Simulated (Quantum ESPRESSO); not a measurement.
# Zone-centre vibrations of CdS

Greenockite (CdS, space group P6₃mc, No. 186); a = 4.129 Å and c = 6.716 Å. Zone-centre modes computed with PBEsol in Quantum ESPRESSO, at the computed lattice constants. Each line is drawn with a width of 10 cm⁻¹, chosen for the plot; the lines are those of transverse modes, and the longitudinal ones of polar modes lie higher.

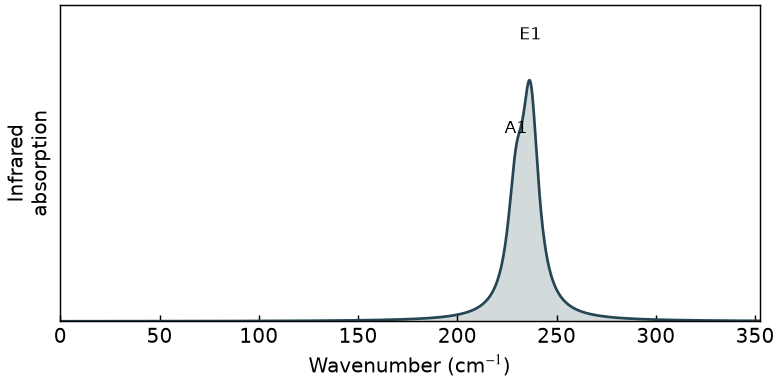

## Questions

1. At which wavenumber is the strongest infrared line?
2. How many lines does the infrared spectrum show, counting those above 3 % of the strongest?

## Answers

1. 236.8 cm⁻¹.
2. Two, although there are 9 optical modes at the zone centre.

| frequency (cm⁻¹) | modes | infrared (strongest = 100) |
| --- | --- | --- |
| 41.3 | 2 | 0 |
| 133.1 | 1 | 0 |
| 229.6 | 1 | 53 |
| 236.8 | 2 | 100 |
| 249.8 | 2 | 0 |
| 296.7 | 1 | 0 |

Measured cost of this study's runs, whether or not they are used above (PBEsol, CdS, 4 atoms, k-mesh 6×6×4, cutoff 40 Ry), on shared hosts:

| program | run | hardware | wall time |
| --- | --- | --- | --- |
| Quantum ESPRESSO's pw.x | SCF | 4 MPI ranks of Arm Neoverse V2 | 13 s |
| Quantum ESPRESSO's ph.x | phonons by linear response | 4 MPI ranks of Arm Neoverse V2 | 6.6 min |
| Quantum ESPRESSO's dynmat.x | zone-centre modes, IR and Raman | 1 thread of Arm Neoverse V2 | 0.5 s |

Each time is that of one step. Some steps read the files of earlier runs, which need not all be listed here.

[This study's Quantum ESPRESSO runs used version 7.5.]
